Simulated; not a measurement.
# Energy of YN along an even scaling of the cell

System: YN (Fm-3m, 2 atoms in the cell).
Method: DFT, r2SCAN, PAW with the program's default frozen-core files, scalar-relativistic; harmonic phonons by finite displacements, no spin polarisation.

The 7 runs differ only in the geometry, by an even scaling of the cell at fixed fractional positions. The structure derives from an entry of the Crystallography Open Database.

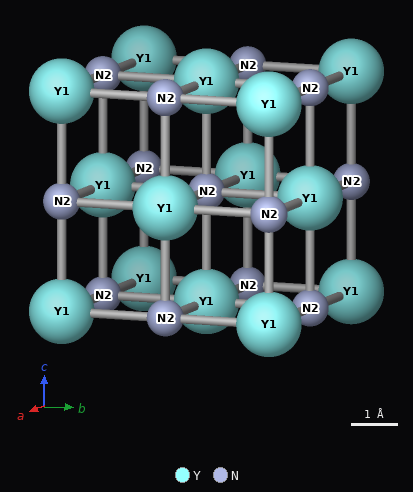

Figure 1. The structure of run 4 (ball-and-stick view of the cell 4 times as large as that of the calculation, set on its symmetry axes, seen slightly off an axis; atoms are numbered from 1 in the order of the input).

**Input of run 4**
```yaml
crystal:
  lattice:
    - [2.42966509492, 2.42966509492, 0.0]
    - [-2.42966509492, 2.42966509492, 0.0]
    - [0.0, 2.42966509492, 2.42966509492]
  atoms:
    - { symbol: "Y", position: [0.0, 0.0, 0.0] }
    - { symbol: "N", position: [0.5, 0.5, 0.0] }
kpoints:
  mp_grid: { grid: [8, 8, 8] }
scf:
  occupations: { method: fixed }
hamiltonian:
  xc: r2scan
  pseudopotentials: { kind: paw }
phonons:
  supercell: [1, 1, 1]
```

Command:
```bash
dft run input.yaml --threads 1 --pin off --max-ram 3072MiB --backend cpu --events-out ev --progress --plain --runs-dir out
```

Lattice vectors (Å) and fractional positions of run 4:
```
   2.429665    2.429665    0.000000
  -2.429665    2.429665    0.000000
   0.000000    2.429665    2.429665
Y   0.000000  0.000000  0.000000
N   0.500000  0.500000  0.000000
```

Run 6 differs from it as follows:
```diff
-    - [2.42966509492, 2.42966509492, 0.0]
-    - [-2.42966509492, 2.42966509492, 0.0]
-    - [0.0, 2.42966509492, 2.42966509492]
+    - [2.44800774034, 2.44800774034, 0.0]
+    - [-2.44800774034, 2.44800774034, 0.0]
+    - [0.0, 2.44800774034, 2.44800774034]
```

**Results, with one run withheld**

| run | volume per atom (Å³) | free energy per atom, from the lowest run given (meV) | gap on the mesh (eV) |
| --- | --- | --- | --- |
| 1 | 13.603 | 45.83 | 0.44 |
| 2 | 13.915 | 21.50 | 0.48 |
| 3 | 14.119 | 10.71 | 0.51 |
| 4 | 14.343 | 3.02 | 0.54 |
| 5 | 14.506 | 0.00 | 0.56 |
| 6 | 14.670 | ? | ? |
| 7 | 14.852 | 0.18 | 0.60 |

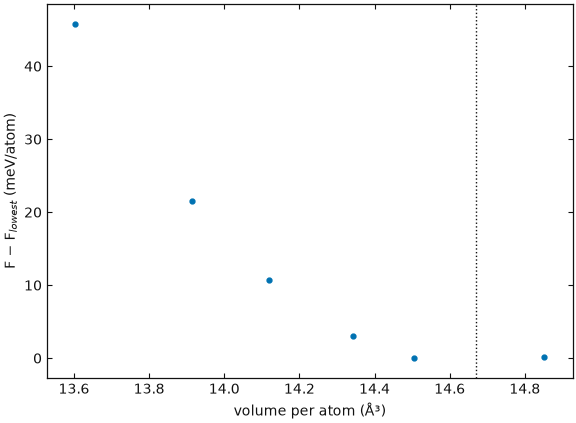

Figure 2. Free energy per atom of the runs given; the dotted line marks run 6.

Fit the runs given and predict run 6.

A cubic polynomial in V^(−2/3) (the Birch–Murnaghan form), fitted to the 6 runs given, misses them by at most 0.02 meV per atom. With x = V^(−2/3) − 0.17043 Å⁻², it reads F = 6.9611 + 4469 x + 6.3197e+05 x² + 8.5985e+05 x³ (meV per atom). At run 6 it gives −0.98 meV per atom, and the run itself gives −1.00. The fit has its minimum at 14.670 Å³ per atom, where V d²F/dV² gives 168 GPa: the bulk modulus at this level, since symmetry fixes the shape and the positions. The gap on the mesh goes, without turning, from 0.44 eV in run 1 to 0.60 eV in run 7; run 6 has 0.58 eV. These are gaps of this functional on this mesh, which can miss the band edges; they aren't the measured gap.

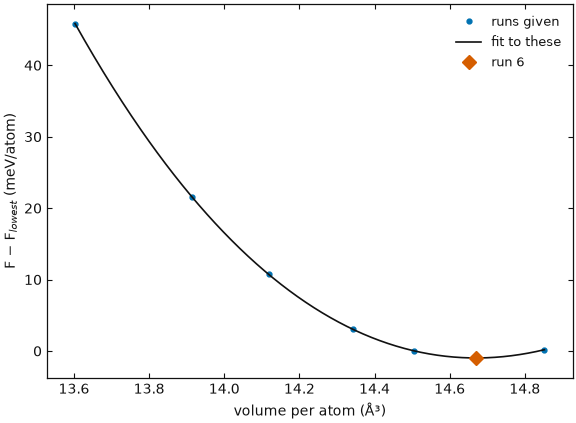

Figure 3. The fit and the withheld run.

**Output, shortened to warnings, some set-up lines, iterations and results (run 6)**
```
Basis set: ecut = 500 eV, 725 PW (Γ), exchange–correlation on 162×162×162 points (216 copies of the dense FFT grid, shifted against one another)
Symmetry: 48 space group operations
k-points: 29 of 512
Initial density: superposition of atomic densities (neutral atoms: chi_scale 0, normalization atom), corrected by the library's trained network
[...]
SCF iter   1: F=—  HF=-4248.423169 eV  |F-HF|=—  |Δ(HF+E_count)|=         —  Δρ=1.14e-2  dr2=5.50e-2  dr2_τ=8.96e-2  ethr=1.77e-3  ⟨swp⟩=4.0  Hψ=1712  notcnv=0  defer=36
SCF iter   2: F=—  HF=-4248.480296 eV  |F-HF|=—  |Δ(HF+E_count)|=   5.71e-2  Δρ=1.01e-2  dr2=2.17e-2  dr2_τ=5.43e-3  ethr=3.44e-4  ⟨swp⟩=2.0  Hψ=770  notcnv=0  defer=43
SCF iter   3: F=—  HF=-4248.476016 eV  |F-HF|=—  |Δ(HF+E_count)|=   4.28e-3  Δρ=3.32e-3  dr2=2.17e-3  dr2_τ=1.43e-4  ethr=1.36e-4  ⟨swp⟩=2.0  Hψ=502  notcnv=0  defer=48
SCF iter   4: F=—  HF=-4248.475867 eV  |F-HF|=—  |Δ(HF+E_count)|=   1.49e-4  Δρ=1.12e-3  dr2=4.04e-4  dr2_τ=4.07e-5  ethr=1.36e-5  ⟨swp⟩=2.0  Hψ=502  notcnv=0  defer=52
SCF iter   5: F=—  HF=-4248.475795 eV  |F-HF|=—  |Δ(HF+E_count)|=   7.19e-5  Δρ=3.88e-4  dr2=5.49e-5  dr2_τ=1.10e-6  ethr=2.52e-6  ⟨swp⟩=2.0  Hψ=394  notcnv=0  defer=8
[... 19 lines ...]
SCF iter   4: F=—  HF=-4248.475778 eV  |F-HF|=—  |Δ(HF+E_count)|=   8.97e-8  Δρ=3.00e-6  dr2=2.48e-9  dr2_τ=7.62e-10  ethr=3.19e-10  ⟨swp⟩=2.0  Hψ=1100  notcnv=0  defer=2
SCF iter   5: F=—  HF=-4248.475778 eV  |F-HF|=—  |Δ(HF+E_count)|=  6.91e-10  Δρ=7.86e-7  dr2=1.78e-10  dr2_τ=2.04e-11  ethr=1.55e-11  ⟨swp⟩=2.0  Hψ=1102  notcnv=0  defer=2
SCF iter   6: F=—  HF=-4248.475778 eV  |F-HF|=—  |Δ(HF+E_count)|=  6.37e-12  Δρ=3.38e-7  dr2=2.36e-11  dr2_τ=3.65e-12  ethr=1.11e-12  ⟨swp⟩=2.0  Hψ=921  notcnv=0  defer=2
SCF iter   7: F=-4248.475778 eV  HF=-4248.475778 eV  |F-HF|=1.82e-12  |Δ(HF+E_count)|=  6.37e-12  Δρ=1.14e-7  dr2=1.14e-12  dr2_τ=2.39e-13  ethr=1.00e-12  ⟨swp⟩=5.0  Hψ=2578  …
SCF 4 converged in 7 iterations: F = -4248.475778 eV  dr2 = 1.14e-12
SCF converged after 2 iterations
Free energy (F): -4248.475783 eV
Harris-Foulkes:  -4248.475783 eV  (|F-HF|=1.82e-12)
Internal energy: -4248.475783 eV  (E = F + TS)
E sigma→0 (E₀):  -4248.475783 eV
Fermi energy:    11.780732 eV
--- Per-component energies (eV) ---
  E_band       = -61.917182
  E_kinetic    = 437.588716
  E_local      = -605.977319  (includes V_loc(G=0)·N_el)
  E_nonlocal   = 93.924868
  E_hartree    = 186.999266
  E_xc         = -230.252901
  E_vxc        = -310.035304  (∫ρ·V_xc dr)
  E_paw        = -2969.929982  (= ΣΔE_a)
  E_vpaw       = -68.432053  (= ΣTr[D̂ρ^β])
  E_aug_tail   = 0.000019  (compensation charges beyond the density's cutoff)
  E_vtau       = 17.015356  (kinetic-family band-sum trace: ∫τ·v_τ [+ j·A + Jᵃ·Aᵃ] dr)
  E_ewald      = -1160.644931
  E_core_change = -0.183518  (= ΣΔE_core)
  E_smearing   = -0.000000  (= −TS)
  E_closure    = -0.000000  (closes the sum)
  Σ components = -4248.475783   (vs F -4248.475783, Δ=0.00e0)
--- Forces (eV/Å), atoms counted from 1 ---
  atom   1  Y     -0.00000000    -0.00000000    -0.00000000
  atom   2  N      0.00000000    -0.00000000    -0.00000000
  max |Σ_I F_I| component: 8.94e-30 eV/Å
--- Phonons: 2 displaced members + reference (amplitude 0.0025 Å, Σ member SCF iterations 14) ---
  symmetry images taken by strict's conditions (phonons.symmetry_images: auto; settled by no image being taken that strict refuses)
  ASR residual: 1.190e-4 → 0.000e0 eV/Å²; symmetrization residual: 1.680e-5 eV/Å²
  largest component of a force at the reference: 5.8e-30 eV/Å
  ASR residual per site (eV/Å²): 9.78e-7 1.19e-4
  Γ frequencies (cm⁻¹): 0.00 0.00 0.00 186.29 186.29 186.29
  density of states and harmonic sums: on the 22×22×25 q-mesh, interpolated from the force constants of a 1×1×1 supercell (no non-analytic term)
  largest difference from the sums on the solved wave vectors: F 6.48e-1 eV, S 9.06e-4 and C_V 2.58e-4 eV/K
  zero-point energy: 0.044067 eV/cell   skipped modes (ω ≤ 0): 3   left out of the sums: 4.13e-5 of the cell's modes: C_V's classical limit lies that fraction below 3 k_B per atom; for a crystal, a wire or a layer, F and S can be off by more, and a phonons.interpolated_qmesh denser along its …
```

Timing: 7 timed runs behind this (r2SCAN phonon) took 7.1 to 8.2 s of wall time each (median 7.9 s), on one thread of Intel Xeon 6975P-C (Granite Rapids). The hosts were shared, so the times are rough. The program was a development build.
